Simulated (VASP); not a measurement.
# A VASP study of Nb4GaSe8 (PBEsol): structure first, properties next

How well does PBEsol reproduce what experiment finds for Nb4GaSe8? The cell is relaxed first, and properties follow on it. The steps: full relaxation (PBEsol), second relaxation, single point with fields (PBEsol), bands along the symmetry lines (PBEsol), total and projected DOS (PBEsol), optical spectrum (PBEsol) and bands along the symmetry lines (TB-mBJ). The start is a cell from a database of measured crystal structures.

Program: VASP 6.6.1. Level of theory: PBEsol; plane waves and PAW (Nb_sv, Ga_d, Se), in the first sound run; inputs show where later runs differ. Results are calculated unless marked as measured.

The experiments to compare with:

“Cluster rearrangement by chiral charge order in lacunar spinel GaNb4Se8” (2024, arxiv:2401.03803) reports for GaNb4Se8, lacunar spinel, high-temperature cubic, by single-crystal synchrotron XRD (crystal grown by chemical vapor transport, 70 K): lattice constant a (cubic a, high-temperature phase) 10.4143 ± 0.0011 Å.

Report form: the programs' logs are mostly left out.

### 1. Starting point

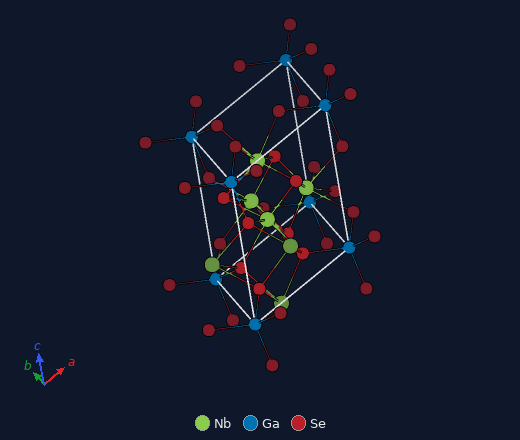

Start, viewed slightly off an axis; niobium green, gallium blue, selenium red. Some periodic images of atoms are drawn too.

As a file:

```xyz
13
Lattice="0.0000 5.2100 5.2100 5.2100 0.0000 5.2100 5.2100 5.2100 0.0000" Properties=species:S:1:pos:R:3 pbc="T T T"
Nb    4.1357    4.1357    4.1357
Nb    4.1357    6.2843    6.2843
Nb    6.2843    6.2843    4.1357
Nb    6.2843    4.1357    6.2843
Ga    0.0000    0.0000    0.0000
Se    6.6240    6.6240    6.6240
Se    6.6240    3.7960    3.7960
Se    3.7960    3.7960    6.6240
Se    3.7960    6.6240    3.7960
Se    1.4004    1.4004    1.4004
Se    1.4004    3.8096    3.8096
Se    3.8096    3.8096    1.4004
Se    3.8096    1.4004    3.8096
```

### 2. Full relaxation (PBEsol)

Properties are meant for the cell that this level of theory prefers, so cell and atoms are relaxed first (ISIF = 3) until forces and stress are small; EDIFFG sets the threshold. PBEsol restores the gradient expansion of exchange and is tuned for the cells of solids.

Contents of INCAR:

```
SYSTEM = Nb4GaSe8
PREC = Accurate
ENCUT = 400
EDIFF = 1E-06
NELM = 100
ISMEAR = 0
SIGMA = 0.05
LREAL = .FALSE.
ALGO = Normal
GGA = PS
NBANDS = 70
LASPH = .TRUE.
LORBIT = 11
LWAVE = .FALSE.
LCHARG = .FALSE.
KPAR = 8
IBRION = 2
NSW = 60
ISIF = 3
EDIFFG = -0.01
```

Contents of POSCAR:

```
Nb4GaSe8
1.0
    0.0000000000      5.2100000000      5.2100000000
    5.2100000000      0.0000000000      5.2100000000
    5.2100000000      5.2100000000      0.0000000000
Nb Ga Se
4 1 8
Direct
    0.3969000000      0.3969000000      0.3969000000
    0.8093000000      0.3969000000      0.3969000000
    0.3969000000      0.3969000000      0.8093000000
    0.3969000000      0.8093000000      0.3969000000
    0.0000000000      0.0000000000      0.0000000000
    0.6357000000      0.6357000000      0.6357000000
    0.0929000000      0.6357000000      0.6357000000
    0.6357000000      0.6357000000      0.0929000000
    0.6357000000      0.0929000000      0.6357000000
    0.1344000000      0.1344000000      0.1344000000
    0.5968000000      0.1344000000      0.1344000000
    0.1344000000      0.1344000000      0.5968000000
    0.1344000000      0.5968000000      0.1344000000
```

Contents of KPOINTS:

```
Automatic mesh
0
Gamma
4 4 4
0 0 0
```

PAW data sets: Nb_sv, Ga_d and Se (PBE family, release 64).

Command:

```console
mpirun -np 8 vasp_std
```

Elapsed: 82 s, on 8 MPI ranks of Intel Xeon 6975P-C (Granite Rapids), shared host; peak memory 3.5 GiB; 11 min of CPU time.

This run has no spin polarisation. Its electron count is odd, so without a moment it is a metal by construction. The k-mesh is coarse for a metal. The PAW data sets were made with PBE, which is usual practice but a small mismatch for other functionals. The run keeps the 24 symmetry operations of its start, so it cannot find a distortion of lower symmetry.

Step by step:

```csv
step,energy less that of the first step (eV),largest force (eV/Å),pressure (GPa),volume (Å³)
1,0.0000,0.2269,-1.78,282.84
2,0.0225,0.5832,2.58,273.09
3,-0.0275,0.1499,0.00,278.62
4,-0.0330,0.0639,0.00,278.02
5,-0.0336,0.0649,0.01,277.74
6,-0.0342,0.0103,0.01,277.72
7,-0.0342,0.0041,0.00,277.71
```

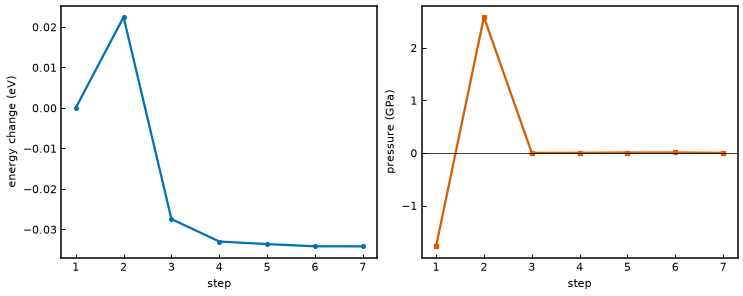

Energy and pressure along the relaxation.

```csv
"conventional cell, symmetrised",before,after,change
a (Å),10.420,10.357,-0.6 %
b (Å),10.420,10.357,-0.6 %
c (Å),10.420,10.357,-0.6 %
volume (Å³/atom),21.76,21.36,-1.8 %
```

The atoms that moved most (Å, as changes of fractional coordinates times the final cell):

```csv
atom,dx,dy,dz,length
Se10,0.009,0.009,0.009,0.016
Se13,-0.009,0.009,-0.009,0.016
Se11,0.009,-0.009,-0.009,0.016
Se12,-0.009,-0.009,0.009,0.016
Se7,0.004,-0.004,-0.004,0.007
Se8,-0.004,-0.004,0.004,0.007
Se9,-0.004,0.004,-0.004,0.007
Se6,0.004,0.004,0.004,0.007
```

The relaxed structure:

```
Nb Ga Se
1.0
     0.00000    5.17830    5.17830
     5.17830    0.00000    5.17830
     5.17830    5.17830    0.00000
Nb Ga Se
4 1 8
Direct
  0.39696 0.39696 0.39696
  0.80913 0.39696 0.39696
  0.39696 0.39696 0.80913
  0.39696 0.80913 0.39696
  0.00000 0.00000 0.00000
  0.63611 0.63611 0.63611
  0.09167 0.63611 0.63611
  0.63611 0.63611 0.09167
  0.63611 0.09167 0.63611
  0.13531 0.13531 0.13531
  0.59406 0.13531 0.13531
  0.13531 0.13531 0.59406
  0.13531 0.59406 0.13531
```

Numbers from this step:

```
electrons                       : 113
bands                           : 70
irreducible k-points            : 8
symmetry operations             : 24
free energy (TOTEN)             : -88.9342 eV
energy at zero smearing         : -88.9290 eV
Fermi energy                    : 6.162 eV
pressure                        : 0.002247 GPa
metallic                        : yes
SCF cycles over all ionic steps : 64
```

It ends with a largest force of 0.004 eV/Å and a pressure of 0.00 GPa. The volume lies -1.8 % from that of the database's start, which holds the thermal and zero-point expansion of its experiment.

### 3. Second relaxation

A relaxation keeps the plane waves of the cell it began with, so it is repeated from the new cell, on a basis made for it.

INCAR is that of step 2.

Contents of POSCAR:

```
Nb4GaSe8
1.0
    0.0000000000      5.1783004185      5.1783004185
    5.1783004185      0.0000000000      5.1783004185
    5.1783004185      5.1783004185      0.0000000000
Nb Ga Se
4 1 8
Direct
    0.3969568756      0.3969568756      0.3969568756
    0.8091293732      0.3969568756      0.3969568756
    0.3969568756      0.3969568756      0.8091293732
    0.3969568756      0.8091293732      0.3969568756
    0.0000000000      0.0000000000      0.0000000000
    0.6361104527      0.6361104527      0.6361104527
    0.0916686420      0.6361104527      0.6361104527
    0.6361104527      0.6361104527      0.0916686420
    0.6361104527      0.0916686420      0.6361104527
    0.1353141680      0.1353141680      0.1353141680
    0.5940574959      0.1353141680      0.1353141680
    0.1353141680      0.1353141680      0.5940574959
    0.1353141680      0.5940574959      0.1353141680
```

KPOINTS is that of step 2.

Command:

```console
mpirun -np 8 vasp_std
```

Wall time 18 s (8 MPI ranks); peak memory 3.1 GiB; 2.3 min of CPU time.

Little changed from the start: no atom moved by 0.005 Å and no cell edge by 0.1 %.

Numbers from this step:

| Quantity | Value |
| --- | --- |
| free energy (TOTEN) | -88.9258 eV |
| energy at zero smearing | -88.9206 eV |
| pressure | 0.001633 GPa |
| SCF cycles over all ionic steps | 15 |

It ends with a largest force of 0.005 eV/Å and a pressure of 0.00 GPa. The volume moved by under 0.01 %: the run met its threshold at the first step.

### 4. Single point with fields (PBEsol)

The relaxed cell gets a fresh self-consistent run, on a basis set for its own volume, to fix the density and to check the remaining stress.

Edit INCAR of step 3 so:

```diff
@@ -14,7 +14,5 @@
 LWAVE = .FALSE.
-LCHARG = .FALSE.
-KPAR = 8
-IBRION = 2
-NSW = 60
-ISIF = 3
-EDIFFG = -0.01
+LCHARG = .TRUE.
+ISIF = 2
+LELF = .TRUE.
+LVHAR = .TRUE.
```

POSCAR is that of step 3.

KPOINTS is that of step 3.

Command:

```console
mpirun -np 8 vasp_std
```

The job ended after 14 s (8 MPI ranks; peak memory 1.4 GiB; 1.7 min of CPU time).

Numbers from this step:

- SCF cycles: 15
- bands: 72
- pressure: -2.77e-4 GPa

Valence electrons inside each PAW sphere by angular momentum. Sphere charges, by row:

```csv
atom,s (e),p (e),d (e),tot (e)
Nb1,2.161,6.021,2.445,10.63
Nb2,2.161,6.021,2.445,10.63
Nb3,2.161,6.021,2.445,10.63
Nb4,2.161,6.021,2.445,10.63
Ga5,0.877,0.723,10.02,11.62
Se6,1.473,2.369,0.064,3.906
Se7,1.473,2.369,0.064,3.906
Se8,1.473,2.369,0.064,3.906
Se9,1.473,2.369,0.064,3.906
Se10,1.445,2.394,0.038,3.877
Se11,1.445,2.394,0.038,3.877
Se12,1.445,2.394,0.038,3.877
Se13,1.445,2.394,0.038,3.877
```

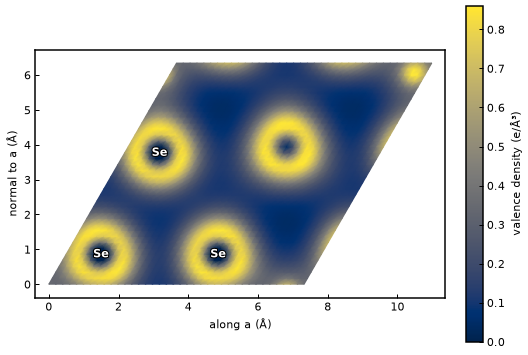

Valence density in the ac plane at fractional y = 0.135, with atoms of Se within 0.2 Å of it. It is the smooth field of the valence electrons, not physical close to the nuclei.

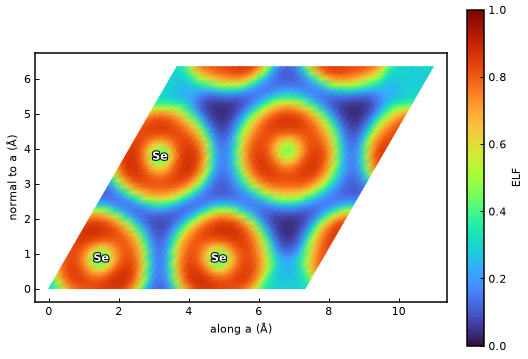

ELF in the ac plane at fractional y = 0.135, with atoms of Se within 0.2 Å of it. It is the smooth field of the valence electrons, not physical close to the nuclei.

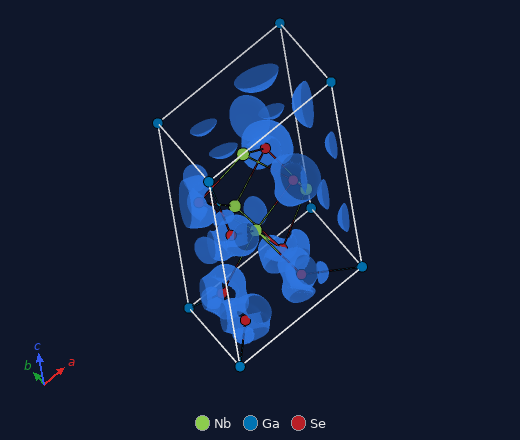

Surface of ELF = 0.83. Bonds to atoms that aren't drawn are left out.

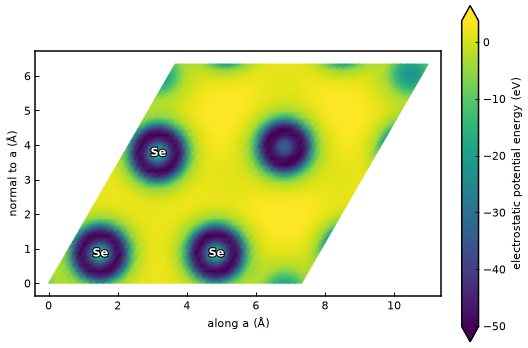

Electrostatic potential energy in the ac plane at fractional y = 0.135, with atoms of Se within 0.2 Å of it. With pseudopotentials it is smooth inside the atoms' cores, unlike the true potential.

In this run the pressure is 0.00 GPa, small enough to go on.

### 5. Bands along the symmetry lines (PBEsol)

Levels along the symmetry lines show where the bands peak and cross; KPOINTS_OPT computes them in the converged potential.

Contents of INCAR:

```
SYSTEM = Nb4GaSe8
PREC = Accurate
ENCUT = 400
EDIFF = 1E-06
NELM = 100
ISMEAR = 0
SIGMA = 0.05
LREAL = .FALSE.
ALGO = Normal
GGA = PS
NBANDS = 87
LASPH = .TRUE.
LORBIT = 11
LWAVE = .FALSE.
LCHARG = .FALSE.
KPAR = 8
```

POSCAR is that of step 4.

KPOINTS is that of step 4.

Contents of KPOINTS_OPT:

```
Line mode
12
Line-mode
Reciprocal
  0.00000000   0.00000000   0.00000000 GAMMA
  0.50000000   0.00000000   0.50000000 X

  0.50000000   0.00000000   0.50000000 X
  0.50000000   0.25000000   0.75000000 W

  0.50000000   0.25000000   0.75000000 W
  0.37500000   0.37500000   0.75000000 K

  0.37500000   0.37500000   0.75000000 K
  0.00000000   0.00000000   0.00000000 GAMMA

  0.00000000   0.00000000   0.00000000 GAMMA
  0.50000000   0.50000000   0.50000000 L

  0.50000000   0.50000000   0.50000000 L
  0.62500000   0.25000000   0.62500000 U

  0.62500000   0.25000000   0.62500000 U
  0.50000000   0.25000000   0.75000000 W

  0.50000000   0.25000000   0.75000000 W
  0.50000000   0.50000000   0.50000000 L

  0.50000000   0.50000000   0.50000000 L
  0.37500000   0.37500000   0.75000000 K

  0.62500000   0.25000000   0.62500000 U
  0.50000000   0.00000000   0.50000000 X
```

Command:

```console
mpirun -np 8 vasp_std
```

Run time: 2.6 min. Hardware: 8 MPI ranks; peak memory 3.6 GiB; 21 min of CPU time.

Spin-orbit coupling is off here; it would split degenerate levels.

This step gave:

```
bands    : 87
pressure : -0.003530 GPa
```

The electronic bands at the labelled points (eV, zero at the Fermi level; # counts the bands kept):

```csv
point,#25,#26,#27,#28,#29,#30,#31,#32
Γ,-0.97,-0.97,-0.97,0.10,0.10,0.10,0.71,2.23
X,-1.48,-0.50,-0.47,-0.24,0.36,0.36,1.32,1.81
W,-1.03,-0.60,-0.49,-0.03,0.19,0.30,1.64,1.91
K,-1.20,-0.55,-0.53,-0.07,0.27,0.29,1.48,1.86
Γ,-0.97,-0.97,-0.97,0.10,0.10,0.10,0.71,2.23
L,-1.51,-0.66,-0.66,0.15,0.21,0.21,0.94,1.94
U,-1.20,-0.55,-0.53,-0.07,0.27,0.29,1.48,1.86
W,-1.03,-0.60,-0.49,-0.03,0.19,0.30,1.64,1.91
L,-1.51,-0.66,-0.66,0.15,0.21,0.21,0.94,1.94
K,-1.20,-0.55,-0.53,-0.07,0.27,0.29,1.48,1.86
jump to U,-1.20,-0.55,-0.53,-0.07,0.27,0.29,1.48,1.86
X,-1.48,-0.50,-0.47,-0.24,0.36,0.36,1.32,1.81
```

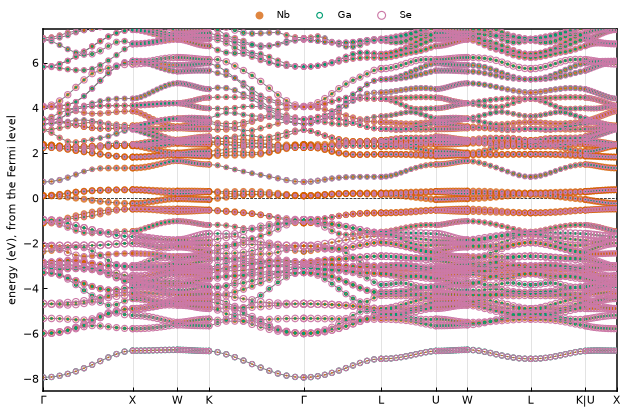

Electronic bands along the path; dots are coloured as in the legend, and their area grows with the weight.

There is no gap at this level.

### 6. Total and projected DOS (PBEsol)

A density of states needs more k-points than a total energy; ISMEAR = -5 takes tetrahedra, and LORBIT projects the states on the PAW spheres. The mesh is finer than in the run before.

Edit INCAR of step 5 so:

```diff
@@ -5,3 +5,3 @@
 NELM = 100
-ISMEAR = 0
+ISMEAR = -5
 SIGMA = 0.05
@@ -16 +16,2 @@
 KPAR = 8
+NEDOS = 2001
```

POSCAR is that of step 5.

Contents of KPOINTS:

```
Automatic mesh
0
Gamma
6 6 6
0 0 0
```

Command:

```console
mpirun -np 8 vasp_std
```

Run time: 39 s. Hardware: 8 MPI ranks; peak memory 3.7 GiB.

With tetrahedra the forces and stress of a metal are not exact derivatives of the energy.

This step gave:

```yaml
irreducible_k_points: 16
free_energy_toten: -88.9196 eV
fermi_energy: 6.192 eV
pressure: -0.01050 GPa
dos_at_the_fermi_level: 9.187 states/eV/cell
```

The density of states has structure finer than the step of the table below, so its rows give means over 1 eV, whole bins alone (the curve runs from -12.0 to 2.22 eV). Peaks (eV: height): total -3.0: 26.3, -0.6: 19.5, 0.3: 27.8, 1.9: 26.8; Se p -3.5: 6.61, -3.0: 9.99, -2.7: 7.18, -2.1: 7.72; Nb d -3.0: 4.90, -0.6: 10.5, 0.3: 17.2, 1.9: 15.2; Se s -3.5: 0.276, -3.0: 0.255, 1.4: 0.313, 1.9: 0.850; Ga p -4.0: 0.344, -3.0: 0.268, -2.7: 0.278, 1.9: 0.678.

States under -12.0 eV and over 2.2 eV are left out. The density of states by energy, zero at the Fermi level; means over each step; 7 of 9 lines; values in states/eV/cell:

```csv
energy (eV),total,Se p,Nb d,Se s,Ga p,Se d,Nb p
-9,0,0,0,0,0,0,0
-8,0.243,0.0589,0.00578,0.00648,5.3e-4,5.3e-4,5.9e-4
-7,1.76,0.407,0.0399,0.0897,0.00527,0.00815,0.00638
-6,2.39,0.797,0.226,0.0126,0.0483,0.00536,0.0137
-5,9.95,3.40,0.884,0.115,0.117,0.0354,0.101
-4,8.36,2.97,1.15,0.128,0.155,0.0501,0.0969
-3,15.8,6.07,2.67,0.149,0.173,0.115,0.260
-2,8.97,3.87,1.16,0.0627,0.102,0.0629,0.169
-1,6.58,1.34,2.85,0.0343,0.0547,0.0906,0.0391
0,6.08,0.466,3.74,0.0290,0.0508,0.111,0.0142
1,1.97,0.223,0.706,0.133,0.0478,0.0551,0.00915
```

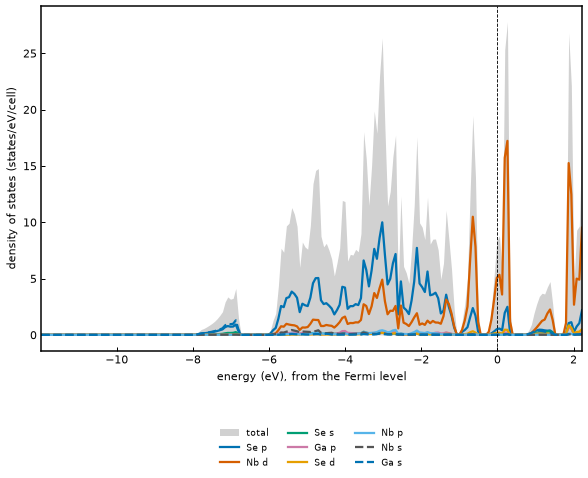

Density of states, plotted against energy.

The finer mesh and the other smearing move the Fermi level by +0.03 eV from the 4×4×4 run, a small shift, which tests the Fermi level alone. Of the states within 0.3 eV of the Fermi level, the largest shares in the PAW spheres are Nb d 61 % and Se p 8 %. The rest lies in smaller channels or between the spheres.

### 7. Optical spectrum (PBEsol)

LOPTICS sums transitions from filled to empty bands. NBANDS is raised for it.

Contents of INCAR:

```
SYSTEM = Nb4GaSe8
PREC = Accurate
ENCUT = 400
EDIFF = 1E-06
NELM = 100
ISMEAR = 0
SIGMA = 0.05
LREAL = .FALSE.
ALGO = Normal
GGA = PS
NBANDS = 160
LASPH = .TRUE.
LORBIT = 11
LWAVE = .FALSE.
LCHARG = .FALSE.
KPAR = 8
LOPTICS = .TRUE.
NEDOS = 1500
CSHIFT = 0.1
```

POSCAR is that of step 6.

KPOINTS is that of step 6.

Command:

```console
mpirun -np 8 vasp_std
```

The job ended after 61 s (8 MPI ranks; peak memory 7 GiB; 8 min of CPU time).

These are independent-particle spectra without excitons or local fields, and fine structure depends on the mesh and on CSHIFT. The intraband (Drude) part is not in this spectrum.

Numbers from this step:

* bands: 160
* free energy (TOTEN): -88.9238 eV
* energy at zero smearing: -88.9178 eV
* Fermi energy: 6.185 eV
* pressure: 0.001657 GPa

The imaginary dielectric function, xx has structure finer than the step of the table below, so its rows give means over 2 eV, whole bins alone (the curve runs from 0 to 25.0 eV). Peaks (eV: height): 0.2: 17.0, 0.9: 11.1, 1.6: 10.1, 5.1: 16.0.

Imaginary dielectric function, xx against photon energy; means over each step:

```csv
photon energy (eV),"imaginary dielectric function, xx"
2,8.77
4,11.6
6,9.92
8,4.59
10,4.06
12,2.16
14,1.40
16,0.851
18,0.453
20,0.338
22,0.229
```

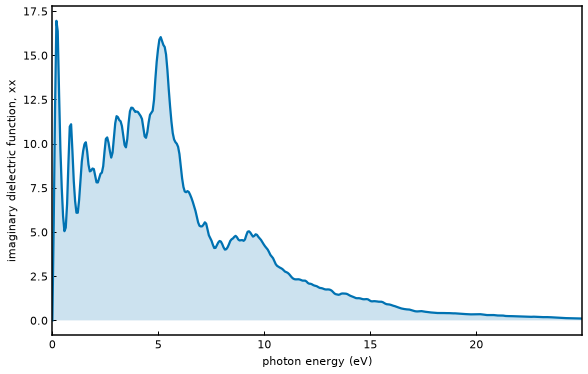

Imaginary dielectric function, xx, plotted against photon energy.

(Part 1 of 2 ends here.)

[Lines on the potential files, build, host, timing and source positions are cut from VASP's logs without a mark.]

[Logs are printed without paths, hosts, clocks, repeated set-up lines and the standing remarks that a program may print on its own settings, such as how far it seeks lower states.]

[Hosts, paths, dates, database ids (printed as entryN), source tags and the programs' standing remarks are cut or masked in the printed files.]

[A measured line is paired with the nearest computed mode of its activity, which favours agreement.]

[In band tables of VASP the shares of atoms and orbitals are scaled to a sum of 1 inside the atoms' spheres.]
